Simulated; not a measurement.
# TiO2: element swaps in one structure, part 2 of 3

What happens to the structure of TiO2 under Ti → Si? Each swap replaces an element on all its sites; cell and atoms are relaxed again.

DFT r2SCAN+U, scalar-relativistic, plane waves, PAW. Earlier steps stand in the parts before. Steps at another level of theory say so in their titles or inputs.

**4. Coarse relaxation (SiO2)**

Contents of input.yaml:

```yaml
crystal:
  lattice:
    - [5.4697020833, -1.6788760355, 0.0011150071]
    - [5.4697020833, 1.6788760355, 0.0011150071]
    - [-1.7128756421, 0.0, 5.5960710156]
  atoms:
    - { symbol: Si, position: [0.8050747099, 0.8050747099, 0.716855009] }
    - { symbol: Si, position: [0.1008921195, 0.1008921195, 0.7080743042] }
    - { symbol: Si, position: [0.1949252901, 0.1949252901, 0.283144991] }
    - { symbol: Si, position: [0.8991078805, 0.8991078805, 0.2919256958] }
    - { symbol: O, position: [0.0588321482, 0.0588321482, 0.373399669] }
    - { symbol: O, position: [0.6396790879, 0.6396790879, 0.7065515644] }
    - { symbol: O, position: [0.1323972521, 0.1323972521, 0.0036720074] }
    - { symbol: O, position: [0.9411678518, 0.9411678518, 0.626600331] }
    - { symbol: O, position: [0.7369740653, 0.7369740653, 0.3476085173] }
    - { symbol: O, position: [0.8676027479, 0.8676027479, 0.9963279926] }
    - { symbol: O, position: [0.2630259347, 0.2630259347, 0.6523914827] }
    - { symbol: O, position: [0.3603209121, 0.3603209121, 0.2934484356] }
basis:
  ecutwfc: 500
kpoints:
  mp_grid: { grid: [6, 6, 4] }
hamiltonian:
  xc: r2scan
scf:
  occupations: { method: gaussian, width: 0.1 }
output:
  forces: true
  stress: true
  eigenvalues: true
relax:
  adjacent_minimum: "off"
  f_tol: 0.05
  max_steps: 60
  cell: { stress_tol: 0.5 }
```

Launch:

```console
> dft run input.yaml --threads 2 --pin off --max-ram 5120MiB --backend cpu --events-out ev --progress --plain --runs-dir out
```

The log of the run:

```text
Warning: RAYON_NUM_THREADS=2 ignored (pool sized by the plan → 2); use --threads N
Engine: dft, aarch64-unknown-linux-gnu
Pseudopotentials: kind: paw
Pseudopotential: Si, paw, valence charge 4, recommended cutoff 500 eV (meta_gga), Si.paw
Pseudopotential: O, paw, valence charge 6, recommended cutoff 500 eV (meta_gga), O.paw
Functional definition: r2SCAN
  parameter k0 = 0.174
  parameter k1 = 0.065
  parameter a1 = 4.9479
  exchange = r2scan_x(k0 = k0, k1 = k1, a1 = a1)
  correlation = r2scan_c
Crystal: 12 atoms, lattice volume = 102.783 Å³
Basis set: ecut = 500 eV, 2633 PW (Γ), exchange–correlation on 180×180×180 points (64 copies of the dense FFT grid, shifted against one another)
Bands: 44, of which v1, the nominal top of the filled ones, is band 32 counted from 1 (31 counted from 0)
Symmetry: 4 space group operations
Space group: C2/m (ITA 12), of the structure as read, at distance tolerance 4.7e-5 Å
k-points: 47 of 144
Non-local potential: Si, projectors of the file, l = 0: 2, l = 1: 2, l = 2: 2
Non-local potential: O, projectors of the file, l = 0: 2, l = 1: 2, l = 2: 1
PAW form: soft (Blöchl's): semilocal exchange-correlation on the pseudo side does not see the compensation charge
PAW frozen core: Si, regenerated for the run's functional (the file was generated under x = pbe(κ = 0.804, μ = 0.2195149727645171), c = pbe(β = 0.06672455060314922))
PAW frozen core: O, regenerated for the run's functional (the file was generated under x = pbe(κ = 0.804, μ = 0.2195149727645171), c = pbe(β = 0.06672455060314922))
PAW one-centre angular grid: Si, 302 points (default); XC on 160 Gauss nodes
PAW one-centre angular grid: O, 302 points (default); XC on 160 Gauss nodes
Initial density: superposition of atomic densities (neutral atoms: chi_scale 0, normalization atom), corrected by the library's trained network
Initial wavefunctions: pseudopotential atomic-orbital guess
Functional: x = r2scan, c = r2scan; τ floored in thin density (d = 2e-4 eV/Å³)
SCF iter   1: F=—  HF=-7116.194377 eV  |F-HF|=—  |Δ(HF+E_count)|=         —  Δρ=1.16e-2  dr2=1.34e-1  dr2_τ=1.14e0  ethr=1.77e-3  ⟨swp⟩=8.3  Hψ=11202  notcnv=0  defer=26
preconditioner: auto → Resta (q_TF=auto, 2.521 Å⁻¹)  ε∞=3.2  [insulator: Δε(μ)=7.162 eV  Ē_g=19.824 eV  σ=0.100 eV  W_gap=1.00  n_scr=28 (ndim 8)  ℏωp=29.3 eV  f_vac=0.044  D(μ)=0.00/eV (n_scr^D=0)  ε∞_Penn≈3.2]
SCF iter   2: F=—  HF=-7116.798045 eV  |F-HF|=—  |Δ(HF+E_count)|=   6.04e-1  Δρ=7.31e-3  dr2=3.88e-2  dr2_τ=2.64e-3  ethr=2.09e-4  ⟨swp⟩=2.1  Hψ=4236  notcnv=0  defer=280
SCF iter   3: F=—  HF=-7116.797531 eV  |F-HF|=—  |Δ(HF+E_count)|=   5.14e-4  Δρ=2.28e-3  dr2=3.46e-3  dr2_τ=8.37e-4  ethr=6.06e-5  ⟨swp⟩=2.0  Hψ=3130  notcnv=0  defer=280
SCF iter   4: F=—  HF=-7116.796881 eV  |F-HF|=—  |Δ(HF+E_count)|=   6.50e-4  Δρ=6.42e-4  dr2=2.52e-4  dr2_τ=8.32e-5  ethr=5.41e-6  ⟨swp⟩=2.0  Hψ=3143  notcnv=0  defer=280
SCF iter   5: F=—  HF=-7116.796874 eV  |F-HF|=—  |Δ(HF+E_count)|=   6.97e-6  Δρ=1.96e-4  dr2=2.87e-5  dr2_τ=1.98e-6  ethr=3.93e-7  ⟨swp⟩=2.9  Hψ=3247  notcnv=0  defer=280
SCF iter   6: F=—  HF=-7116.796857 eV  |F-HF|=—  |Δ(HF+E_count)|=   1.67e-5  Δρ=4.51e-5  dr2=1.54e-6  dr2_τ=1.51e-7  ethr=4.49e-8  ⟨swp⟩=2.0  Hψ=3028  notcnv=0  defer=280
SCF iter   7: F=—  HF=-7116.796858 eV  |F-HF|=—  |Δ(HF+E_count)|=   2.62e-7  Δρ=1.66e-5  dr2=2.03e-7  dr2_τ=3.39e-8  ethr=2.41e-9  ⟨swp⟩=2.0  Hψ=3163  notcnv=0  defer=280
SCF iter   8: F=-7116.796858 eV  HF=-7116.796858 eV  |F-HF|=2.00e-9  |Δ(HF+E_count)|=   6.28e-9  Δρ=3.50e-6  dr2=9.27e-9  dr2_τ=9.57e-10  ethr=1.56e-10  ⟨swp⟩=14.6  Hψ=11448  notcnv=0
SCF 1 converged in 8 iterations: F = -7116.796858 eV  dr2 = 9.27e-9
relax step   1: F+E_penalty+E_count = -7116.79685758 eV  Δ(F+E_penalty+E_count) = +0.000e0 eV  max|allowed force component| = 1.232e0 eV/Å  Δτ_max = 0.0000 Å  P = +11.673 GPa  Ω = 102.783 Å³  (8 SCF iters, dr2 threshold 1.00e-7 eV, accepted)
Crystal: 12 atoms, lattice volume = 104.396 Å³
Basis set: ecut = 500 eV, 2653 PW (Γ), exchange–correlation on 180×180×180 points (64 copies of the dense FFT grid, shifted against one another)
Initial density: handed on by an earlier stage of this run
Initial wavefunctions: those handed on with the density
iter 1 solved again at ethr=3.17e-5 eV; its pass at ethr=3.10e-3 eV (dr2=2.03e-2 eV) is discarded
SCF iter   1: F=—  HF=-7116.973416 eV  |F-HF|=—  |Δ(HF+E_count)|=         —  Δρ=5.03e-3  dr2=2.03e-2  dr2_τ=8.92e-2  ethr=3.17e-5  ⟨swp⟩=2.0  Hψ=10361  notcnv=0
preconditioner: auto → Resta (q_TF=auto, 2.515 Å⁻¹)  ε∞=3.2  [insulator: Δε(μ)=6.873 eV  Ē_g=19.510 eV  σ=0.100 eV  W_gap=1.00  n_scr=28 (ndim 8)  ℏωp=29.1 eV  f_vac=0.050  D(μ)=0.00/eV (n_scr^D=0)  ε∞_Penn≈3.2]
SCF iter   2: F=—  HF=-7116.986554 eV  |F-HF|=—  |Δ(HF+E_count)|=   1.31e-2  Δρ=2.41e-3  dr2=4.66e-3  dr2_τ=2.83e-4  ethr=3.17e-5  ⟨swp⟩=3.0  Hψ=4075  notcnv=0
SCF iter   3: F=—  HF=-7116.985662 eV  |F-HF|=—  |Δ(HF+E_count)|=   8.92e-4  Δρ=5.75e-4  dr2=2.78e-4  dr2_τ=4.63e-5  ethr=7.28e-6  ⟨swp⟩=2.6  Hψ=3415  notcnv=0
SCF iter   4: F=—  HF=-7116.985663 eV  |F-HF|=—  |Δ(HF+E_count)|=   3.16e-7  Δρ=2.13e-4  dr2=3.07e-5  dr2_τ=5.14e-6  ethr=4.34e-7  ⟨swp⟩=2.7  Hψ=3442  notcnv=0
SCF iter   5: F=—  HF=-7116.985666 eV  |F-HF|=—  |Δ(HF+E_count)|=   3.61e-6  Δρ=6.55e-5  dr2=3.37e-6  dr2_τ=5.53e-7  ethr=4.79e-8  ⟨swp⟩=2.0  Hψ=3261  notcnv=0
SCF iter   6: F=-7116.985667 eV  HF=-7116.985667 eV  |F-HF|=8.13e-8  |Δ(HF+E_count)|=   8.99e-7  Δρ=1.37e-5  dr2=1.49e-7  dr2_τ=1.14e-8  ethr=1.87e-9  ⟨swp⟩=9.7  Hψ=10295  notcnv=0
SCF 2 converged in 6 iterations: F = -7116.985667 eV  dr2 = 1.49e-7
relax step   2: F+E_penalty+E_count = -7116.98566715 eV  Δ(F+E_penalty+E_count) = -1.888e-1 eV  max|allowed force component| = 9.023e-1 eV/Å  Δτ_max = 0.0173 Å  P = +6.261 GPa  Ω = 104.396 Å³  energy of the carried Pulay correction = -1.197e-3 eV  (6 SCF iters, dr2 threshold 1.20e-6 eV, accepted)
Crystal: 12 atoms, lattice volume = 106.675 Å³
Basis set: ecut = 500 eV, 2715 PW (Γ), exchange–correlation on 180×180×180 points (64 copies of the dense FFT grid, shifted against one another)
iter 1 solved again at ethr=8.99e-5 eV; its pass at ethr=3.10e-3 eV (dr2=5.76e-2 eV) is discarded
SCF iter   1: F=—  HF=-7117.102198 eV  |F-HF|=—  |Δ(HF+E_count)|=         —  Δρ=8.66e-3  dr2=5.80e-2  dr2_τ=3.41e-1  ethr=8.99e-5  ⟨swp⟩=2.0  Hψ=10355  notcnv=0
preconditioner: auto → Resta (q_TF=auto, 2.506 Å⁻¹)  ε∞=3.2  [insulator: Δε(μ)=6.502 eV  Ē_g=19.182 eV  σ=0.100 eV  W_gap=1.00  n_scr=28 (ndim 8)  ℏωp=28.8 eV  f_vac=0.052  D(μ)=0.00/eV (n_scr^D=0)  ε∞_Penn≈3.2]
SCF iter   2: F=—  HF=-7117.139774 eV  |F-HF|=—  |Δ(HF+E_count)|=   3.76e-2  Δρ=4.56e-3  dr2=1.61e-2  dr2_τ=8.70e-4  ethr=8.99e-5  ⟨swp⟩=3.0  Hψ=4118  notcnv=0
SCF iter   3: F=—  HF=-7117.136990 eV  |F-HF|=—  |Δ(HF+E_count)|=   2.78e-3  Δρ=1.29e-3  dr2=1.20e-3  dr2_τ=2.62e-4  ethr=2.51e-5  ⟨swp⟩=2.0  Hψ=3039  notcnv=0
SCF iter   4: F=—  HF=-7117.136932 eV  |F-HF|=—  |Δ(HF+E_count)|=   5.80e-5  Δρ=4.36e-4  dr2=1.05e-4  dr2_τ=1.79e-5  ethr=1.87e-6  ⟨swp⟩=2.0  Hψ=3183  notcnv=0
SCF iter   5: F=—  HF=-7117.136973 eV  |F-HF|=—  |Δ(HF+E_count)|=   4.10e-5  Δρ=1.03e-4  dr2=8.66e-6  dr2_τ=1.33e-6  ethr=1.64e-7  ⟨swp⟩=2.5  Hψ=3485  notcnv=0
SCF iter   6: F=-7117.136977 eV  HF=-7117.136977 eV  |F-HF|=9.50e-8  |Δ(HF+E_count)|=   4.27e-6  Δρ=2.40e-5  dr2=4.42e-7  dr2_τ=3.77e-8  ethr=1.87e-9  ⟨swp⟩=10.0  Hψ=11039  notcnv=0
SCF 3 converged in 6 iterations: F = -7117.136977 eV  dr2 = 4.42e-7
relax step   3: F+E_penalty+E_count = -7117.13697690 eV  Δ(F+E_penalty+E_count) = -1.513e-1 eV  max|allowed force component| = 3.774e-1 eV/Å  Δτ_max = 0.0385 Å  P = -0.268 GPa  Ω = 106.675 Å³  energy of the carried Pulay correction = -2.856e-3 eV  (6 SCF iters, dr2 threshold 1.20e-6 eV, accepted)
[... 12 lines left out ...]
relax step   4: F+E_penalty+E_count = -7117.33834988 eV  Δ(F+E_penalty+E_count) = -2.014e-1 eV  max|allowed force component| = 1.199e0 eV/Å  Δτ_max = 0.1661 Å  P = -0.211 GPa  Ω = 107.409 Å³  energy of the carried Pulay correction = -3.383e-3 eV  (7 SCF iters, dr2 threshold 1.20e-6 eV, accepted)
[... 12 lines left out ...]
relax step   5: F+E_penalty+E_count = -7117.35917826 eV  Δ(F+E_penalty+E_count) = -2.083e-2 eV  max|allowed force component| = 8.322e-1 eV/Å  Δτ_max = 0.1951 Å  P = +1.009 GPa  Ω = 108.356 Å³  energy of the carried Pulay correction = -4.057e-3 eV  (7 SCF iters, dr2 threshold 1.20e-6 eV, accepted)
[... 12 lines left out ...]
relax step   6: F+E_penalty+E_count = -7117.42524174 eV  Δ(F+E_penalty+E_count) = -6.606e-2 eV  max|allowed force component| = 7.051e-1 eV/Å  Δτ_max = 0.1173 Å  P = -0.644 GPa  Ω = 108.327 Å³  energy of the carried Pulay correction = -4.037e-3 eV  (7 SCF iters, dr2 threshold 1.20e-6 eV, accepted)
[... 11 lines left out ...]
relax step   7: F+E_penalty+E_count = -7117.45400800 eV  Δ(F+E_penalty+E_count) = -2.877e-2 eV  max|allowed force component| = 1.238e-1 eV/Å  Δτ_max = 0.0396 Å  P = +0.283 GPa  Ω = 107.944 Å³  energy of the carried Pulay correction = -3.765e-3 eV  (6 SCF iters, dr2 threshold 1.20e-6 eV, accepted)
[... 10 lines left out ...]
relax step   8: F+E_penalty+E_count = -7117.45550182 eV  Δ(F+E_penalty+E_count) = -1.494e-3 eV  max|allowed force component| = 9.288e-3 eV/Å  Δτ_max = 0.0079 Å  P = +0.034 GPa  Ω = 108.070 Å³  energy of the carried Pulay correction = -3.854e-3 eV  (5 SCF iters, dr2 threshold 9.59e-7 eV, accepted)
Basis set: ecut = 500 eV, 2727 PW (Γ), exchange–correlation on 180×180×192 points (64 copies of the dense FFT grid, shifted against one another)
Initial wavefunctions: pseudopotential atomic-orbital guess (no wavefunctions were taken with the density)
iter 1 solved again at ethr=1.64e-7 eV; its pass at ethr=3.10e-3 eV (dr2=1.05e-4 eV) is discarded
SCF iter   1: F=—  HF=-7117.457154 eV  |F-HF|=—  |Δ(HF+E_count)|=         —  Δρ=4.48e-4  dr2=8.09e-6  dr2_τ=2.27e-5  ethr=1.64e-7  ⟨swp⟩=3.2  Hψ=16684  notcnv=0
preconditioner: auto → Resta (q_TF=auto, 2.500 Å⁻¹)  ε∞=3.2  [insulator: Δε(μ)=6.295 eV  Ē_g=19.070 eV  σ=0.100 eV  W_gap=1.00  n_scr=28 (ndim 8)  ℏωp=28.6 eV  f_vac=0.042  D(μ)=0.00/eV (n_scr^D=0)  ε∞_Penn≈3.2]
SCF iter   2: F=—  HF=-7117.457707 eV  |F-HF|=—  |Δ(HF+E_count)|=   5.53e-4  Δρ=2.27e-4  dr2=2.10e-6  dr2_τ=3.00e-5  ethr=1.26e-8  ⟨swp⟩=2.0  Hψ=3243  notcnv=0
SCF iter   3: F=—  HF=-7117.457815 eV  |F-HF|=—  |Δ(HF+E_count)|=   1.08e-4  Δρ=1.59e-5  dr2=1.45e-7  dr2_τ=5.53e-8  ethr=3.29e-9  ⟨swp⟩=2.0  Hψ=3572  notcnv=0
SCF iter   4: F=-7117.457815 eV  HF=-7117.457815 eV  |F-HF|=8.69e-9  |Δ(HF+E_count)|=   5.21e-8  Δρ=3.34e-6  dr2=3.49e-9  dr2_τ=2.50e-9  ethr=1.87e-11  ⟨swp⟩=7.0  Hψ=9905  notcnv=0
SCF 9 converged in 4 iterations: F = -7117.457815 eV  dr2 = 3.49e-9
relax step   9: F+E_penalty+E_count = -7117.45781460 eV  Δ(F+E_penalty+E_count) = -2.313e-3 eV  max|allowed force component| = 9.214e-3 eV/Å  Δτ_max = 0.0000 Å  P = +0.024 GPa  Ω = 108.070 Å³  stress off target by 1.30e-1 GPa  SCF on the basis re-selected at this cell (its energy is not comparable with the rows above)  (4 SCF iters)
basis re-selected at this cell: Δ(F+E_penalty+E_count) = -2.313e-3 eV, ΔP = -0.009 GPa vs the last step (what re-selecting the basis moved, of the pressure what is left beyond the Pulay correction that the steps carried, after the strain that the cell walked since its last selection, with what the two solves' SCF thresholds leave and, on support functions, any second-order correction that the steps lacked; it is no measure of the basis error at this ecutwfc). The dense FFT grid was sized anew with the basis: this SCF ran on 45×45×48 points, the steps before it on 45×45×45, so part of this shift can come from that change (see relax.cell in the input reference). This SCF's stress stands 1.30e-1 GPa from its target on what of the cell is left free (relax.cell.stress_tol is 5.00e-1 GPa) and its largest allowed force component is 9.21e-3 eV/Å (relax.f_tol is 5.00e-2 eV/Å): within both
SCF converged after 4 iterations
Free energy (F): -7117.457815 eV
Harris-Foulkes:  -7117.457815 eV  (|F-HF|=8.69e-9)
Internal energy: -7117.457815 eV  (E = F + TS)
E sigma→0 (E₀):  -7117.457815 eV
Fermi energy:    10.363733 eV
--- Per-component energies (eV) ---
  E_band       = -55.664475
  E_kinetic    = 1634.241541
  E_local      = -3062.497577  (includes V_loc(G=0)·N_el)
  E_nonlocal   = 465.152295
  E_hartree    = 1112.190439
  E_xc         = -805.387681
  E_vxc        = -1064.531731  (∫ρ·V_xc dr)
  E_paw        = -3366.239814  (= ΣΔE_a)
  E_vpaw       = -316.937985  (= ΣTr[D̂ρ^β])
  E_aug_tail   = 0.008910  (compensation charges beyond the density's cutoff)
  E_vtau       = 64.519727  (kinetic-family band-sum trace: ∫τ·v_τ [+ j·A + Jᵃ·Aᵃ] dr)
  E_ewald      = -3094.364669
  E_core_change = -0.561259  (= ΣΔE_core)
  E_smearing   = -0.000000  (= −TS)
  E_closure    = -0.000000  (closes the sum)
  Σ components = -7117.457815   (vs F -7117.457815, Δ=0.00e0)
--- Forces (eV/Å), atoms counted from 1 ---
  atom   1  Si    -0.00369173     0.00000000     0.00508941
  atom   2  Si     0.00062880     0.00000000     0.00921392
  atom   3  Si     0.00369173     0.00000000    -0.00508941
  atom   4  Si    -0.00062880     0.00000000    -0.00921392
  atom   5  O      0.00902934     0.00000000     0.00543793
  atom   6  O     -0.00128827     0.00000000    -0.00602142
  atom   7  O      0.00172347     0.00000000     0.00422897
  atom   8  O     -0.00902934     0.00000000    -0.00543793
  atom   9  O      0.00443749     0.00000000    -0.00162166
  atom  10  O     -0.00172347     0.00000000    -0.00422897
  atom  11  O     -0.00443749     0.00000000     0.00162166
  atom  12  O      0.00128827     0.00000000     0.00602142
  max |Σ_I F_I| component: 1.73e-18 eV/Å
--- Stress (GPa, compression-positive) ---
        0.075776       0.000000      -0.083632
        0.000000      -0.001639       0.000000
       -0.083613       0.000000      -0.000641
  P = ⅓ Tr σ = 0.0245 GPa (0.245 kbar)
--- Band table (eV; the first three rows and the last of 47) ---
  k-point 0: bands = ["-15.3679", "-14.1862", "-12.7588", "-12.4398", "-11.9156", "-11.6347", "-11.3062", "-10.7859", "-1.9157", "-0.9758", "-0.5487", "-0.5477", "0.3309", "0.6642", "1.0645", "1.5411", "1.8097", "1.8216", "2.7860", "2.7931", "3.4101", "4.2731", "4.2885", "5.3222", "5.3591", "5.3892", "5.7998", "5.8441", "6.0474", "6.2170", "6.3579", "6.6519", "13.5103", "15.0508", "16.1012", "16.4245", "17.5014", "18.6382", "19.0583", "19.2671", "19.6619", "19.8976", "20.2592", "20.7921"]
  k-point 1: bands = ["-15.2705", "-14.3621", "-12.7352", "-12.4834", "-11.9645", "-11.5072", "-11.2302", "-10.8038", "-1.7877", "-0.9204", "-0.7940", "-0.6117", "-0.5710", "1.0809", "1.4558", "1.7394", "1.9086", "2.1612", "2.6291", "2.7085", "3.6521", "3.9995", "4.6171", "5.0727", "5.4025", "5.4593", "5.5453", "5.8258", "6.0047", "6.0670", "6.3214", "6.6172", "13.9545", "15.0052", "16.1078", "16.6196", "17.2805", "18.5518", "18.9459", "19.2293", "19.7490", "19.9692", "20.2134", "20.4525"]
  k-point 2: bands = ["-15.1247", "-14.5799", "-12.7164", "-12.5140", "-12.0002", "-11.4166", "-11.1369", "-10.8292", "-1.4208", "-1.3675", "-0.8661", "-0.8126", "-0.7284", "0.9758", "1.6933", "1.8011", "2.0585", "2.4135", "2.8410", "2.9350", "3.7862", "4.1070", "4.3236", "4.5309", "5.4950", "5.5664", "5.6766", "5.7573", "5.8287", "5.9550", "6.2689", "6.5759", "14.6299", "14.7415", "16.4116", "16.5982", "17.0178", "18.0874", "19.2753", "19.3838", "19.4716", "19.7804", "20.0640", "20.6794"]
  k-point 46: bands = ["-14.6666", "-14.6168", "-13.6130", "-12.8401", "-11.4337", "-11.3098", "-10.9994", "-10.8559", "-1.3764", "-1.0356", "-0.7068", "-0.3815", "-0.2885", "0.1555", "1.5471", "1.7149", "2.2437", "2.2569", "2.5902", "2.8673", "3.8244", "3.8774", "4.6169", "4.6433", "4.7314", "5.1446", "5.4310", "5.7101", "5.9307", "6.2363", "6.4632", "6.6742", "14.8546", "15.4693", "16.3365", "16.3845", "16.9809", "17.7687", "18.9475", "19.1133", "19.4060", "20.4191", "20.5594", "20.8791"]
--- Relaxed structure (8 steps of the walk, 8 accepted, 1 SCFs on fresh bases) ---
  F+E_penalty+E_count = -7117.45781460 eV   max|allowed force component| = 9.214e-3 eV/Å   (the final SCF, on the basis selected at the relaxed cell)
  cell:  # Å, volume = 108.0698 Å³
    - [5.251131067296092, -1.7255009466816331, -0.0019339081373528505]
    - [5.251131067296092, 1.7255009466816331, -0.0019339081373528505]
    - [-1.6476229875747992, 0.0, 5.964178802558922]
  atoms:
    - { symbol: Si, position: [0.815515146411349, 0.815515146411349, 0.7613038316086562] }
    - { symbol: Si, position: [0.10584142455937026, 0.10584142455937026, 0.7020723259085278] }
    - { symbol: Si, position: [0.184484853588651, 0.184484853588651, 0.2386961683913438] }
    - { symbol: Si, position: [0.89415857544063, 0.89415857544063, 0.2979276740914724] }
    - { symbol: O, position: [0.06519708214127094, 0.06519708214127094, 0.37938455110158964] }
    - { symbol: O, position: [0.6410171109100367, 0.6410171109100367, 0.6933415701910378] }
    - { symbol: O, position: [0.12132061789419245, 0.12132061789419245, -0.024284855576425686] }
    - { symbol: O, position: [0.9348029178587293, 0.9348029178587293, 0.6206154488984104] }
    - { symbol: O, position: [0.7218297899996562, 0.7218297899996562, 0.2938132981781362] }
    - { symbol: O, position: [0.8786793821058076, 0.8786793821058076, 1.0242848555764257] }
    - { symbol: O, position: [0.2781702100003438, 0.2781702100003438, 0.7061867018218639] }
    - { symbol: O, position: [0.35898288908996345, 0.35898288908996345, 0.30665842980896196] }
```

Run time: 2.2 min. Hardware: 2 threads of Arm Neoverse V2, shared host; peak memory 0.93 GiB.

Relaxation path:

| step | energy from step 1 (eV/cell) | largest force component (eV/Å) | pressure (GPa) | volume (Å³) |
| --- | --- | --- | --- | --- |
| 1 | 0.0000 | 1.2320 | 11.67 | 102.78 |
| 2 | -0.1888 | 0.9023 | 6.26 | 104.40 |
| 3 | -0.3401 | 0.3774 | -0.27 | 106.67 |
| 4 | -0.5415 | 1.1987 | -0.21 | 107.41 |
| 5 | -0.5623 | 0.8322 | 1.01 | 108.36 |
| 6 | -0.6284 | 0.7051 | -0.64 | 108.33 |
| 7 | -0.6572 | 0.1238 | 0.28 | 107.94 |
| 8 | -0.6586 | 0.0093 | 0.03 | 108.07 |
| 9 | -0.6610 | 0.0092 | 0.02 | 108.07 |

Step 1 is the start. Step 9 repeats the geometry before it on a plane-wave basis chosen anew for that cell, so its energy need not be comparable with the rows above.

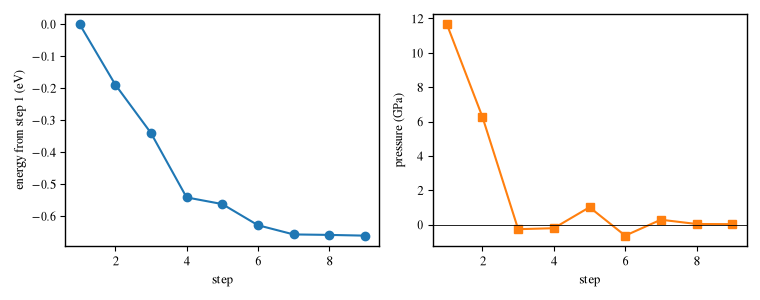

Energy and pressure along the relaxation.

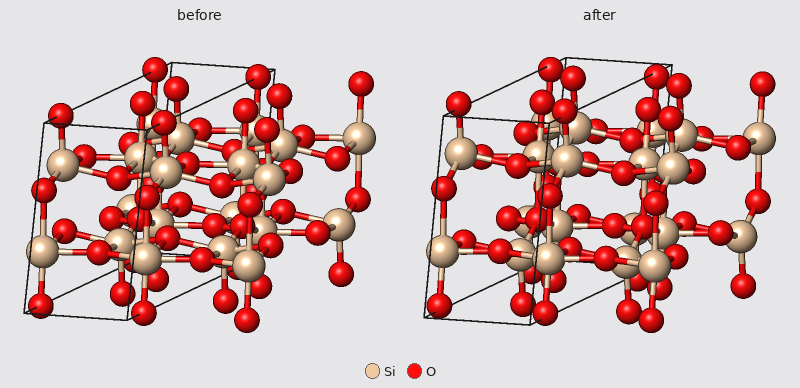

Before and after, at one scale.

Lengths and angles in the start's conventional setting:

|  | before | after | change |
| --- | --- | --- | --- |
| a (Å) | 10.939 | 10.502 | -4.0 % |
| b (Å) | 3.358 | 3.451 | +2.8 % |
| c (Å) | 5.852 | 6.188 | +5.7 % |
| β (°) | 107.01 | 105.46 | -1.4 % |
| volume (Å³/atom) | 8.57 | 9.01 | +5.1 % |
| shortest distance (Å) | 1.578 | 1.585 | +0.5 % |
| space group (0.01 Å) | C2/m | C2/m | same |

The run keeps the 4 symmetry operations of the start, so it could not have lowered the symmetry.

[end of part 2 of 3]
